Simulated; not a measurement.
# GdAg₂Si₂: which moments are parallel?

GdAg₂Si₂, tetragonal, space group I4/mmm (No. 139). Collinear spins, LDA. Arrows show the moments; their direction in space is only a way to draw them. Other atoms are drawn small. Thin lines mark a cell that repeats in the calculation.

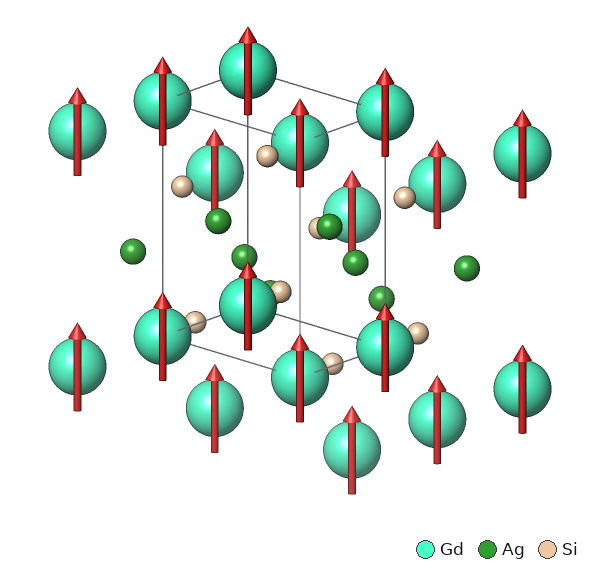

The Gd atoms carry 6.93 μB each, as the program attributes them to the atoms. The cell that ran holds one such atom, so the moments of all Gd atoms are parallel by construction. Whether this order is the lowest in energy takes runs of other orders to tell.

The run (SCF, LDA, spin-polarised, GdSi2Ag2, 5 atoms, k-mesh 16×16×16, cutoff 420 eV) took 43 s on 4 threads of Intel Xeon Platinum 8488C (Sapphire Rapids), shared host.
